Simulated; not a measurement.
## Run report: C20Cl, geometry relaxation (part 1 of 3)

System: C20Cl (slab, 21 atoms in the cell).
Method: DFT PBE, scalar-relativistic, plane waves, PAW, PAW set soft_1, spin-polarised.

The structure derives from an entry of the Crystallography Open Database. The input holds or restrains some coordinates. Forces given for the steps count only the free coordinates. Figures and captions count atoms from 1; the log counts them from 0 in places.

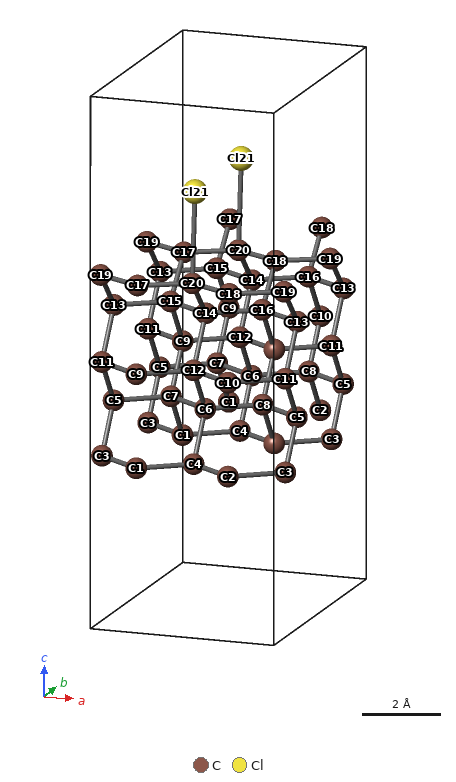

Fig. 1: The starting structure (ball-and-stick view of the 1 × 2 repeat of the cell, with the vacuum cut short, seen slightly off an axis; atoms are numbered from 1 in the order of the input). An atom can appear more than once, as a periodic image.

### Results in brief

- outcome: converged under the restraints of the input
- electrons treated: 87
- free energy: −6082.8711 eV
- work function, top face: 5.61 eV
- work function, bottom face: 5.46 eV
- Fermi energy: 1.020 eV
- gap on the k-point mesh: 0.53 eV
- net moment of the cell: 1.00 μB
- integrated absolute moment: 4.19 μB
- final volume: 367.63 Å³
- work function (upper face): 5.61 eV
- largest force (length of the vector) at the end, held atoms and coordinates included: 4.152 eV/Å
- hardware: 2 threads of Intel Xeon @ 2.50GHz (Skylake/Cascade Lake), 64 GiB of memory available, shared host
- wall time: 3.8 min (CPU time 7.5 min)
- peak memory: 1 GiB

### Remarks

The program warns: the exchange-correlation potential is rough where the density is thin.

### Input file
```yaml
crystal:
  lattice:
    - [5.0509324483, 0.0, 0.0]
    - [0.0, 3.5715485855, 0.0]
    - [0.0, 0.0, 20.3790411838]
  atoms:
    - { symbol: C, position: [0.25, 0.0, 0.1962800882] }
    - { symbol: C, position: [0.75, 0.0, 0.1962800882] }
    - { symbol: C, position: [0.0, 0.25, 0.1962800882] }
    - { symbol: C, position: [0.5, 0.25, 0.1962800882] }
    - { symbol: C, position: [0.0, 0.5, 0.2582424298] }
    - { symbol: C, position: [0.5, 0.5, 0.2582424298] }
    - { symbol: C, position: [0.25, 0.75, 0.2582424298] }
    - { symbol: C, position: [0.75, 0.75, 0.2582424298] }
    - { symbol: C, position: [0.25, 0.0024640196, 0.3199149154] }
    - { symbol: C, position: [0.75, 0.0024640196, 0.3199149154] }
    - { symbol: C, position: [0.0, 0.2475359804, 0.3199149154] }
    - { symbol: C, position: [0.5, 0.2475359804, 0.3199149154] }
    - { symbol: C, position: [0.0, 0.5097084332, 0.3835991953] }
    - { symbol: C, position: [0.5, 0.5097084332, 0.3835991953] }
    - { symbol: C, position: [0.25, 0.7402915668, 0.3835991953] }
    - { symbol: C, position: [0.75, 0.7402915668, 0.3835991953] }
    - { symbol: C, position: [0.25, 0.029493191, 0.4356947466] }
    - { symbol: C, position: [0.75, 0.029493191, 0.4356947466] }
    - { symbol: C, position: [0.0, 0.220506809, 0.4356947466] }
    - { symbol: C, position: [0.5, 0.220506809, 0.4356947466] }
    - { symbol: Cl, position: [0.5, 0.279493191, 0.5539737736], spin: 1.0 }
basis:
  ecutwfc: 420
kpoints:
  mp_grid: { grid: [5, 8, 1] }
hamiltonian:
  xc: pbe
  pseudopotentials: { kind: paw, paw: { folder: soft_1 } }
scf:
  occupations: { method: gaussian, width: 0.05 }
output:
  forces: true
  eigenvalues: true
  populations: true
  write_density: true
  write_potential: true
  elf: true
  volumetric_format: npy
magnetization:
  spin_polarized: true
relax:
  adjacent_minimum: "off"
  f_tol: 0.025
  max_steps: 16
  constraints:
    - { sites: [0, 1, 2, 3, 4, 5, 6, 7, 8, 9, 10, 11, 12, 13, 14, 15, 16, 17, 18, 19] }
    - { sites: [20], fix: xy }
efield:
  axis: 3
  dipole_correction: true
  ramp_width: 0.04
```

Launch command:
```bash
dft run input.yaml --threads 2 --pin off --max-ram 6144MiB --backend cpu --events-out ev --progress --plain --runs-dir out
```

### The program's output
```
Engine: dft, x86_64-unknown-linux-gnu
Pseudopotentials: kind: paw
Pseudopotential: C, paw, valence charge 4, recommended cutoff 420 eV (normal), [file]
Pseudopotential: Cl, paw, valence charge 7, recommended cutoff 420 eV (normal), [file]
Functional definition: PBE
  parameter kappa = 0.804
  parameter beta = 0.06672455060314922
  exchange = pbe_x(kappa = kappa, mu = beta*pi^2/3)
  correlation = pbe_c(beta = beta)
Crystal: 21 atoms, lattice volume = 367.631 Å³
Basis set: ecut = 420 eV, 7175 PW (Γ), exchange–correlation on 72×48×288 points (8 copies of the dense FFT grid, shifted against one another)
Bands: 65, of which v1, the nominal top of the filled ones, is band 44 counted from 1 (43 counted from 0)
Symmetry: 2 space group operations
k-points: 15 of 40 (time reversal used)
Non-local potential: C, projectors of the file, l = 0: 2, l = 1: 2, l = 2: 1
Non-local potential: Cl, projectors of the file, l = 0: 2, l = 1: 2, l = 2: 1
PAW form: soft (Blöchl's): semilocal exchange-correlation on the pseudo side does not see the compensation charge
PAW one-centre angular grid: C, 110 points (default); XC on 64 Gauss nodes
PAW one-centre angular grid: Cl, 110 points (default); XC on 64 Gauss nodes
Initial density: superposition of atomic densities (neutral atoms: chi_scale 0, normalization atom)
Starting moments: Σ|m| = 1 μB on 1 of 21 sites
Initial wavefunctions: pseudopotential atomic-orbital guess
Functional: x = pbe(κ = 0.804, μ = 0.2195149727645171), c = pbe(β = 0.06672455060314922)
SCF iter   1: F=—  HF=-6087.951535 eV  |F-HF|=—  |Δ(HF+E_count)|=         —  Δρ=3.95e-2 (↑3.95e-2 ↓3.93e-2)  dr2=3.00e1  dr2_m=3.58e-2  M=1.299 μB ∫|m|=1.490 μB  β_m=1.00  ethr=3.10e-3  p=0.000 e·Å  D=2.49e-7 V/Å  ΔV_dip=-0.00 eV  dr2_dipole=4.90e0  V_vac-E_F(+/−)=8.10/8.10 eV  ⟨swp⟩=8.0  Hψ=10871  notcnv=0  defer=228
efield: sawtooth ramp at fractional position 0.8551 (placed from the atoms, in the widest stretch of the axis that holds none; the zero of the levels goes with the place), width 0.0400; the density the first Hamiltonian is built on has a dipole p = 0.000 e·Å; the dipole correction subtracts the counter field D = 2.49e-7 V/Å, which shifts the + side's vacuum level by -0.00 eV against the − side's; the planar-averaged density in the ramp window peaks in size at 4.3e-7 e/Å³
preconditioner: auto → LDOS  [metal: Δε(μ)=0.041 eV  Ē_g=15.324 eV  σ=0.050 eV  W_gap=0.39  n_scr=48 (ndim 8)  ℏωp=18.1 eV  f_vac=0.527  D(μ)=5.66/eV (n_scr^D=24)]
spin=Collinear: LDOS preconditioning applied to the charge; magnetization (m = ρ↑ − ρ↓) channel mixes plain (no charge-response kernel on spin).
SCF iter   2: F=—  HF=-6084.125206 eV  |F-HF|=—  |Δ(HF+E_count)|=    3.83e0  Δρ=2.60e-2 (↑2.60e-2 ↓2.51e-2)  dr2=1.05e1  dr2_m=5.51e-2  M=1.169 μB ∫|m|=1.691 μB  β_m=0.30  ethr=3.10e-3  p=-0.016 e·Å  D=-7.94e-3 V/Å  ΔV_dip=0.16 eV  dr2_dipole=8.95e-1  V_vac-E_F(+/−)=7.77/7.61 eV  ⟨swp⟩=2.9  Hψ=3640  notcnv=0  defer=475  κ⁻¹=1.0e0(r=1)
SCF iter   3: F=—  HF=-6081.958339 eV  |F-HF|=—  |Δ(HF+E_count)|=    2.17e0  Δρ=1.00e-2 (↑9.91e-3 ↓1.00e-2)  dr2=8.07e-1  dr2_m=1.33e-1  M=0.948 μB ∫|m|=1.581 μB  β_m=0.30  ethr=3.10e-3  p=-0.048 e·Å  D=-2.37e-2 V/Å  ΔV_dip=0.48 eV  dr2_dipole=3.84e-2  V_vac-E_F(+/−)=7.28/6.80 eV  ⟨swp⟩=3.0  Hψ=3206  notcnv=0  defer=476  κ⁻¹=1.2e-2(r=2)
SCF iter   4: F=—  HF=-6081.916896 eV  |F-HF|=—  |Δ(HF+E_count)|=   4.14e-2  Δρ=6.87e-3 (↑5.71e-3 ↓6.87e-3)  dr2=1.50e-1  dr2_m=1.14e-1  M=0.967 μB ∫|m|=1.741 μB  β_m=0.30  ethr=9.27e-4  p=-0.058 e·Å  D=-2.83e-2 V/Å  ΔV_dip=0.58 eV  dr2_dipole=6.88e-2  V_vac-E_F(+/−)=7.03/6.46 eV  ⟨swp⟩=3.3  Hψ=3709  notcnv=0  defer=488  κ⁻¹=3.9e-3(r=3)
SCF iter   5: F=—  HF=-6081.988457 eV  |F-HF|=—  |Δ(HF+E_count)|=   7.16e-2  Δρ=5.93e-3 (↑4.76e-3 ↓5.93e-3)  dr2=9.28e-2  dr2_m=9.13e-2  M=0.982 μB ∫|m|=1.961 μB  β_m=0.30  ethr=1.72e-4  p=-0.065 e·Å  D=-3.22e-2 V/Å  ΔV_dip=0.66 eV  dr2_dipole=5.03e-2  V_vac-E_F(+/−)=7.00/6.34 eV  ⟨swp⟩=2.1  Hψ=1742  notcnv=0  defer=488  κ⁻¹=2.6e-4(r=4)
SCF iter   6: F=—  HF=-6082.046207 eV  |F-HF|=—  |Δ(HF+E_count)|=   5.78e-2  Δρ=5.27e-3 (↑4.60e-3 ↓5.27e-3)  dr2=4.14e-2  dr2_m=7.80e-2  M=0.992 μB ∫|m|=2.196 μB  β_m=0.30  ethr=1.07e-4  p=-0.083 e·Å  D=-4.08e-2 V/Å  ΔV_dip=0.83 eV  dr2_dipole=1.72e-2  V_vac-E_F(+/−)=7.02/6.18 eV  ⟨swp⟩=2.3  Hψ=2657  notcnv=0  defer=488  κ⁻¹=4.0e-5(r=5)
SCF iter   7: F=—  HF=-6082.090063 eV  |F-HF|=—  |Δ(HF+E_count)|=   4.39e-2  Δρ=4.99e-3 (↑4.40e-3 ↓4.99e-3)  dr2=3.49e-2  dr2_m=7.31e-2  M=0.993 μB ∫|m|=2.413 μB  β_m=1.20  ethr=4.76e-5  p=-0.089 e·Å  D=-4.37e-2 V/Å  ΔV_dip=0.89 eV  dr2_dipole=2.13e-2  V_vac-E_F(+/−)=7.05/6.16 eV  ⟨swp⟩=2.4  Hψ=2979  notcnv=0  defer=491
Mixer restart at iter 7: flushing history
spin-set hold released at iteration 7 (site moments contracting): the magnetisation degrees of freedom join the quasi-Newton model from the next iteration; the mixer history was flushed
SCF iter   8: F=—  HF=-6082.260933 eV  |F-HF|=—  |Δ(HF+E_count)|=   1.71e-1  Δρ=3.95e-3 (↑3.78e-3 ↓3.95e-3)  dr2=1.08e-1  dr2_m=4.79e-2  M=0.996 μB ∫|m|=3.177 μB  β_m=0.65  ethr=4.01e-5  p=-0.094 e·Å  D=-4.61e-2 V/Å  ΔV_dip=0.94 eV  dr2_dipole=7.00e-2  V_vac-E_F(+/−)=7.05/6.11 eV  ⟨swp⟩=3.0  Hψ=3258  notcnv=0  defer=500
density mixer auto → msr1: a metal under ldos (density of states about μ 0.80 of a free-electron gas's, 48 screened modes)
SCF iter   9: F=—  HF=-6082.258352 eV  |F-HF|=—  |Δ(HF+E_count)|=   2.58e-3  Δρ=3.79e-3 (↑3.79e-3 ↓3.76e-3)  dr2=3.67e-2  dr2_m=4.74e-2  M=0.999 μB ∫|m|=3.171 μB  β_m=0.44  ethr=4.01e-5  p=-0.109 e·Å  D=-5.36e-2 V/Å  ΔV_dip=1.09 eV  dr2_dipole=2.30e-2  V_vac-E_F(+/−)=7.07/5.98 eV  ⟨swp⟩=1.9  Hψ=1973  notcnv=0  defer=500
SCF iter  10: F=—  HF=-6082.400527 eV  |F-HF|=—  |Δ(HF+E_count)|=   1.42e-1  Δρ=1.21e-3 (↑1.14e-3 ↓1.21e-3)  dr2=1.03e-2  dr2_m=4.01e-3  M=1.000 μB ∫|m|=4.047 μB  β_m=0.66  ethr=4.01e-5  p=-0.148 e·Å  D=-7.29e-2 V/Å  ΔV_dip=1.49 eV  dr2_dipole=3.50e-3  V_vac-E_F(+/−)=7.11/5.62 eV  ⟨swp⟩=3.2  Hψ=3938  notcnv=0  defer=500
SCF iter  11: F=—  HF=-6082.408183 eV  |F-HF|=—  |Δ(HF+E_count)|=   7.66e-3  Δρ=4.93e-4 (↑4.93e-4 ↓4.91e-4)  dr2=1.30e-3  dr2_m=6.80e-4  M=1.000 μB ∫|m|=4.280 μB  β_m=0.74  ethr=1.19e-5  p=-0.166 e·Å  D=-8.16e-2 V/Å  ΔV_dip=1.66 eV  dr2_dipole=2.24e-4  V_vac-E_F(+/−)=7.11/5.45 eV  ⟨swp⟩=2.6  Hψ=4022  notcnv=0  defer=506
SCF iter  12: F=—  HF=-6082.408080 eV  |F-HF|=—  |Δ(HF+E_count)|=   1.03e-4  Δρ=4.78e-4 (↑4.69e-4 ↓4.78e-4)  dr2=4.81e-4  dr2_m=7.14e-4  M=1.000 μB ∫|m|=4.193 μB  β_m=0.74  ethr=1.49e-6  p=-0.164 e·Å  D=-8.05e-2 V/Å  ΔV_dip=1.64 eV  dr2_dipole=5.65e-5  V_vac-E_F(+/−)=7.11/5.47 eV  ⟨swp⟩=3.1  Hψ=3685  notcnv=0  defer=506
SCF iter  13: F=—  HF=-6082.409734 eV  |F-HF|=—  |Δ(HF+E_count)|=   1.65e-3  Δρ=1.88e-4 (↑1.81e-4 ↓1.88e-4)  dr2=3.87e-5  dr2_m=1.09e-4  M=1.000 μB ∫|m|=4.277 μB  β_m=0.87  ethr=5.53e-7  p=-0.166 e·Å  D=-8.16e-2 V/Å  ΔV_dip=1.66 eV  dr2_dipole=5.01e-6  V_vac-E_F(+/−)=7.11/5.45 eV  ⟨swp⟩=3.1  Hψ=3338  notcnv=0  defer=506
SCF iter  14: F=—  HF=-6082.409980 eV  |F-HF|=—  |Δ(HF+E_count)|=   2.46e-4  Δρ=1.14e-4 (↑1.14e-4 ↓9.94e-5)  dr2=9.08e-5  dr2_m=3.05e-5  M=1.000 μB ∫|m|=4.305 μB  β_m=0.86  ethr=1.80e-8  p=-0.166 e·Å  D=-8.17e-2 V/Å  ΔV_dip=1.67 eV  dr2_dipole=1.66e-6  V_vac-E_F(+/−)=7.11/5.44 eV  ⟨swp⟩=40.3  Hψ=32861  notcnv=0
SCF iter  15: F=—  HF=-6082.410038 eV  |F-HF|=—  |Δ(HF+E_count)|=   5.85e-5  Δρ=3.96e-5 (↑3.67e-5 ↓3.96e-5)  dr2=1.65e-5  dr2_m=3.30e-6  M=1.000 μB ∫|m|=4.312 μB  β_m=0.78  ethr=4.45e-8  p=-0.166 e·Å  D=-8.16e-2 V/Å  ΔV_dip=1.66 eV  dr2_dipole=3.55e-6  V_vac-E_F(+/−)=7.11/5.44 eV  ⟨swp⟩=3.2  Hψ=3162  notcnv=0
SCF iter  16: F=-6082.410042 eV  HF=-6082.410043 eV  |F-HF|=5.97e-7  |Δ(HF+E_count)|=   4.67e-6  Δρ=1.50e-5 (↑1.26e-5 ↓1.50e-5)  dr2=1.44e-6  dr2_m=4.81e-7  M=1.000 μB ∫|m|=4.317 μB  ethr=1.80e-8  p=-0.166 e·Å  D=-8.15e-2 V/Å  ΔV_dip=1.66 eV  dr2_dipole=1.18e-7  V_vac-E_F(+/−)=7.10/5.44 eV  ⟨swp⟩=21.3  Hψ=20858  notcnv=0
SCF 1 converged in 16 iterations: F = -6082.410042 eV  dr2 = 1.44e-6
  greatest PAW one-centre occupation: 0.917 electrons in one spin orbital (limit 2), on the Cl atom at site 20 (counted from 0), in its partial waves of l = 0
relax step   1: F+E_penalty+E_count = -6082.41004244 eV  Δ(F+E_penalty+E_count) = +0.000e0 eV  max|allowed force component| = 1.402e0 eV/Å  Δτ_max = 0.0000 Å  (16 SCF iters, dr2 threshold 1.56e-5 eV, accepted)
Initial density: handed on by an earlier stage of this run
Starting moments: Σ|m| = 1 μB on 1 of 21 sites; this step starts from the density that it was given
Initial wavefunctions: those handed on with the density
iter 1 solved again at ethr=3.80e-4 eV; its pass at ethr=3.10e-3 eV (dr2=3.30e-1 eV) is discarded
```
